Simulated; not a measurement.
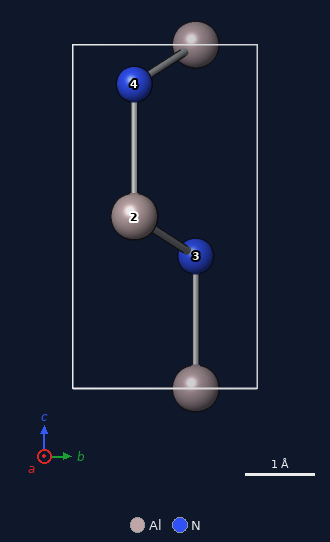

**Figure 1.** The input geometry (ball-and-stick view of the cell of the calculation, along the a axis; atoms are numbered from 1 in the order of the input). Near neighbours in the crystal (not all of them lie inside the picture): Al has 4 N at 1.89 to 1.94 Å; N has 4 Al at 1.89 to 1.94 Å.

Field-gradient calculation, with input and output: AlN

- system: AlN (P6₃mc, 4 atoms in the cell)
- method: DFT, PBE, all-electron PAW with datasets made for the crystal, scalar-relativistic, no spin polarisation

The structure derives from an entry of the Crystallography Open Database. It belongs to a series of runs on one base structure; here: zz strain of +1 %, crystal datasets. Figures and captions count atoms from 1; the log counts them from 0 in places.

The input
```yaml
crystal:
  lattice:
    - [3.1110021516, 0.0, 0.0]
    - [-1.5555010758, 2.6942068945, 0.0]
    - [0.0, 0.0, 5.02778]
  atoms:
    - { symbol: Al, position: [0.3333333333, 0.6666666667, 0.0] }
    - { symbol: Al, position: [0.6666666667, 0.3333333333, 0.5] }
    - { symbol: "N", position: [0.3333333333, 0.6666666667, 0.385] }
    - { symbol: "N", position: [0.6666666667, 0.3333333333, 0.885] }
kpoints:
  mp_grid: { grid: [11, 11, 6] }
scf:
  occupations: { method: fermi_dirac, width: 0.02 }
hamiltonian:
  xc: pbe
  pseudopotentials: { kind: all_electron, datasets: crystal }
output:
  forces: true
  stress: true
  eigenvalues: true
  efg: { contact_densities: true }
```

Machine: 1 thread of Intel Xeon (Granite Rapids), 64 GiB of memory available, shared host.

Launch command:
```bash
dft run input.yaml --threads 1 --pin off --max-ram 4096MiB --backend cpu --events-out ev --progress --plain --runs-dir out
```

Output
```
hamiltonian.pseudopotentials.datasets: crystal makes datasets for this crystal and solves the spheres of its atoms anew in each pass: cutoff 360.0 eV, the density's 1800.0 eV; recipe 86b4be733c81.33, for an error of 0.50 meV an atom under PBE, 2.0 meV for the cell; an energy difference from a run of another recipe may be off by several times the error for the cell, under r2SCAN by more, where some 0.1 meV an atom stays at smaller errors; N in spheres of 1.000 Å, 5 of its electrons in bands; Al in spheres of 0.884 Å, 3 of its electrons in bands, 8 on its site; only band paths and densities of states list, in semicore columns, the levels of the semicore shells that are solved separately: 2s of Al, 2p of Al
Engine: dft, x86_64-unknown-linux-gnu
Pseudopotentials: kind: all_electron
Pseudopotential: Al, paw, valence charge 11, recommended cutoff 360 eV (normal), crystal/all_electron/pbe/scalar/gaussian/Al, Koelling and Harmon's equation, gaussian nucleus
Pseudopotential: N, paw, valence charge 5, recommended cutoff 360 eV (normal), crystal/all_electron/pbe/scalar/gaussian/N, Koelling and Harmon's equation, gaussian nucleus
Functional definition: PBE
  parameter kappa = 0.804
  parameter beta = 0.06672455060314922
  exchange = pbe_x(kappa = kappa, mu = beta*pi^2/3)
  correlation = pbe_c(beta = beta)
Crystal: 4 atoms, lattice volume = 42.141 Å³
Basis set: ecut = 360 eV, 663 PW (Γ), exchange–correlation on 48×48×72 points (8 copies of the dense FFT grid, shifted against one another)
Bands: 12, of which v1, the nominal top of the filled ones, is band 8 counted from 1 (7 counted from 0)
Symmetry: 12 space group operations
Space group: P63mc (ITA 186), of the structure as read, at distance tolerance 3.5e-5 Å
k-points: 64 of 726 (time reversal used)
Non-local potential: Al, projectors of the file, l = 0: 1, l = 1: 1
Non-local potential: N, projectors of the file, l = 0: 1, l = 1: 2
PAW form: soft (Blöchl's): semilocal exchange-correlation on the pseudo side does not see the compensation charge
PAW one-centre angular grid: Al, 110 points (default); XC on its mesh's 1857 points in the sphere
PAW one-centre angular grid: N, 110 points (default); XC on its mesh's 1957 points in the sphere
Initial density: superposition of atomic densities (neutral atoms: chi_scale 0, normalization atom)
Initial wavefunctions: pseudopotential atomic-orbital guess
Functional: x = pbe(κ = 0.804, μ = 0.2195149727645171), c = pbe(β = 0.06672455060314922)
iter 1 solved again at ethr=1.00e-1 eV; its pass at ethr=1.00e-1 eV (dr2=1.65e1 eV) is discarded
SCF iter   1: F=—  HF=-16205.170838 eV  |F-HF|=—  |Δ(HF+E_count)|=         —  Δρ=1.85e-1  dr2=1.63e1  ethr=1.00e-1  ⟨swp⟩=2.0  Hψ=4685  notcnv=0
preconditioner: auto → none  [insulator: Δε(μ)=5.621 eV  Ē_g=14.546 eV  σ=0.020 eV  W_gap=1.00  n_scr=2 (ndim 8)  ℏωp=22.9 eV  f_vac=0.000  D(μ)=0.00/eV (n_scr^D=0)  ε∞_Penn≈3.5]
SCF iter   2: F=—  HF=-16201.381498 eV  |F-HF|=—  |Δ(HF+E_count)|=    3.79e0  Δρ=9.02e-2  dr2=2.12e0  ethr=1.00e-1  ⟨swp⟩=3.5  Hψ=2246  notcnv=0
iter 3 solved again at ethr=7.52e-4 eV; its pass at ethr=1.32e-2 eV (dr2=1.20e-1 eV) is discarded
SCF iter   3: F=—  HF=-16200.783705 eV  |F-HF|=—  |Δ(HF+E_count)|=   5.98e-1  Δρ=2.27e-2  dr2=1.19e-1  ethr=7.52e-4  ⟨swp⟩=2.3  Hψ=3554  notcnv=0  defer=6
SCF iter   4: F=—  HF=-16200.806834 eV  |F-HF|=—  |Δ(HF+E_count)|=   2.31e-2  Δρ=3.27e-3  dr2=3.47e-3  ethr=7.44e-4  ⟨swp⟩=2.1  Hψ=1541  notcnv=0  defer=4
SCF iter   5: F=—  HF=-16200.807199 eV  |F-HF|=—  |Δ(HF+E_count)|=   3.65e-4  Δρ=4.75e-4  dr2=6.26e-5  ethr=2.17e-5  ⟨swp⟩=3.7  Hψ=2514  notcnv=0  defer=8
SCF iter   6: F=—  HF=-16200.807252 eV  |F-HF|=—  |Δ(HF+E_count)|=   5.34e-5  Δρ=1.13e-4  dr2=1.82e-6  ethr=3.91e-7  ⟨swp⟩=3.0  Hψ=1799  notcnv=0  defer=2
SCF iter   7: F=—  HF=-16200.807258 eV  |F-HF|=—  |Δ(HF+E_count)|=   5.11e-6  Δρ=2.51e-5  dr2=1.38e-7  ethr=1.13e-8  ⟨swp⟩=3.0  Hψ=1811  notcnv=0
SCF iter   8: F=-16200.807258 eV  HF=-16200.807258 eV  |F-HF|=1.28e-8  |Δ(HF+E_count)|=   3.22e-8  Δρ=7.84e-6  dr2=1.51e-8  ethr=8.62e-10  ⟨swp⟩=2.0  Hψ=1283  notcnv=0
SCF 1 converged in 8 iterations: F = -16200.807255 eV  dr2 = 1.51e-8
  Residual-converged pass: ⟨swp⟩=3.0  Hψ=1778  notcnv=0  max |occ|·‖R‖ = 6.4e-6 eV (tolerance 6.7e-6 eV)  dr2=1.48e-8  dr2_onsite=8.86e-9  max |Δocc| = 0.0e0
  greatest PAW one-centre occupation: 0.709 electrons in one spin orbital (limit 2), on the N atom at site 3 (counted from 0), in its partial waves of l = 0
```

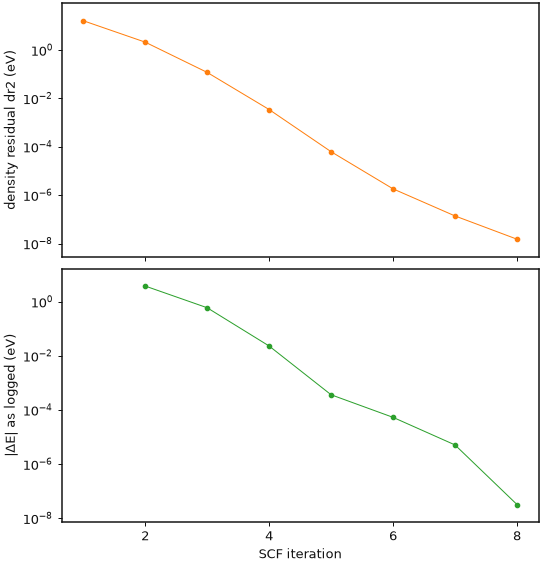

**Figure 2.** Convergence of the self-consistent field: density residual dr2 and size of the energy change against the SCF iteration. The residual falls at every step.

```
SCF converged after 8 iterations
Free energy (F): -16200.807255 eV
Harris-Foulkes:  -16200.807255 eV  (|F-HF|=1.28e-8)
Internal energy: -16200.807255 eV  (E = F + TS)
E sigma→0 (E₀):  -16200.807255 eV
Past the cutoff: the bands carry plane waves up to 1.75 times it, of which those up to 1.5 times it add -0.000169 eV an atom, each by itself; the spheres take 0.000138 eV an atom off the energy for waves past 1.75 times it
By the cutoff:   a pressure is off by up to 0.008 GPa (1.2 times the spheres' own share and the shells' term, over an atom's volume, and 0.004 GPa: a bound that held against runs at twice the plane waves)
Past the cutoffs: a stress includes 0.0078 GPa for waves and charges beyond them, in addition to the slope of what the spheres take
In the spheres:  the bands' charges fall short by 7.1e-7 e at most (sound up to 1e-3), those of shells solved beside the bands by 3.3e-7 e (sound up to 5e-4)
Fermi energy:    10.648757 eV
--- Per-component energies (eV) ---
  E_band       = 53.398490
  E_kinetic    = 259.733976
  E_local      = -2763.102819  (includes V_loc(G=0)·N_el)
  E_nonlocal   = -7.950522
  E_hartree    = 1315.085556
  E_xc         = -192.209079
  E_vxc        = -235.674824  (∫ρ·V_xc dr)
  E_paw        = -18237.140201  (= ΣΔE_a)
  E_vpaw       = -5739.315785  (= ΣTr[D̂ρ^β])
  E_ewald      = -2484.761411
  E_smearing   = -0.000000  (= −TS)
  E_closure    = 5909.537246  (closes the sum)
  Σ components = -16200.807255   (vs F -16200.807255, Δ=-1.82e-12)
  The terms above E_closure are by the made datasets' own strengths, without shells solved beside the bands.
--- Forces (eV/Å), atoms counted from 1 ---
  atom   1  Al    -0.00000000    -0.00000000     0.28214416
  atom   2  Al    -0.00000000     0.00000000     0.28214416
  atom   3  N     -0.00000000    -0.00000000    -0.28215519
  atom   4  N      0.00000000     0.00000000    -0.28215519
  max |Σ_I F_I| component: 2.21e-5 eV/Å
--- Stress (GPa, compression-positive) ---
        3.865621      -0.000000       0.000000
       -0.000000       3.865621      -0.000000
        0.000000       0.000000      -1.461565
  P = ⅓ Tr σ = 2.0899 GPa (20.899 kbar)
  It holds what live shells' own plane waves past their cutoff add
--- PAW observables at the nuclei: V_zz in 10²¹ V/m², potentials from the cell's mean, atoms counted from 1 ---
  atom   1  Al V_zz =    +1.044481   η = 0.0000   by run symmetry: allowed
            electrostatic potential = -1230.915861 V   contact ρ = 10087.637557 e/Å³
  atom   2  Al V_zz =    +1.044481   η = 0.0000   by run symmetry: allowed
            electrostatic potential = -1230.915861 V   contact ρ = 10087.637557 e/Å³
  atom   3  N  V_zz =    +0.220459   η = 0.0000   by run symmetry: allowed
            electrostatic potential = -516.581028 V   contact ρ = 1412.929446 e/Å³
  atom   4  N  V_zz =    +0.220459   η = 0.0000   by run symmetry: allowed
            electrostatic potential = -516.581028 V   contact ρ = 1412.929446 e/Å³
--- Band table (eV; the first three rows and the last of 64) ---
  k-point 0: bands = ["-6.5625", "-4.4837", "2.6161", "7.7239", "7.7239", "8.3463", "8.3463", "8.5959", "12.6918", "15.2513"]
  k-point 1: bands = ["-6.4589", "-4.6826", "2.9793", "7.7634", "7.7634", "7.9808", "8.3024", "8.3024", "13.2036", "15.3128"]
  k-point 2: bands = ["-6.1587", "-5.1581", "3.9372", "6.6802", "7.8729", "7.8729", "8.1840", "8.1840", "14.1831", "15.3587"]
  k-point 63: bands = ["-4.0604", "-4.0604", "3.6662", "3.6662", "4.9329", "4.9329", "7.7555", "7.7555", "15.5499", "15.5499"]
```

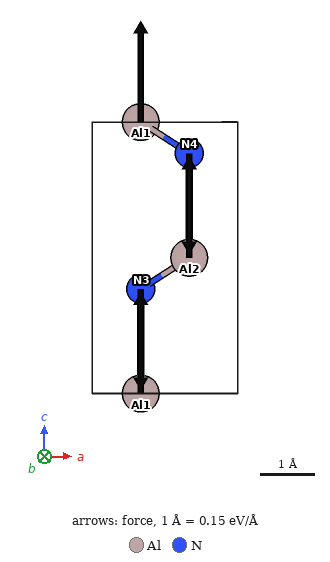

**Figure 3.** Forces on the atoms as black arrows (ball-and-stick view of the cell of the calculation, along the b axis; atoms are numbered from 1 in the order of the input). The largest act on N3, N4 (0.28 eV/Å); Al1, Al2 (0.28 eV/Å). The geometry is not a stationary point of this energy.

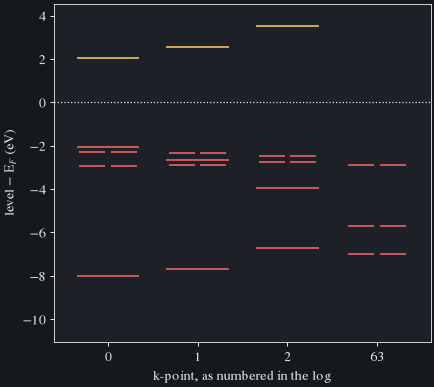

**Figure 4.** Kohn–Sham levels near the Fermi level (dotted) at the few k-points that the log prints; levels within 0.02 eV of each other stand side by side. Among these points the highest filled and lowest empty levels are 4.10 eV apart, which is the gap on the mesh.

Key numbers

```json
{"quantity": "outcome", "value": "converged"}
{"quantity": "space group (tolerance 0.01 Å)", "value": "P6₃mc (186)"}
{"quantity": "electrons in bands (core shells apart)", "value": "16"}
{"quantity": "free energy", "value": "−16200.8073 eV"}
{"quantity": "Fermi energy", "value": "10.649 eV"}
{"quantity": "gap on the k-point mesh", "value": "4.10 eV"}
{"quantity": "pressure", "value": "2.09 GPa"}
{"quantity": "field gradient V_zz (10²¹ V/m²)", "value": "Al 1.04, Al 1.04, N 0.22, N 0.22"}
{"quantity": "largest force (length of the vector)", "value": "0.282 eV/Å"}
{"quantity": "wall time", "value": "8.4 s"}
{"quantity": "peak memory", "value": "0.63 GiB"}
```
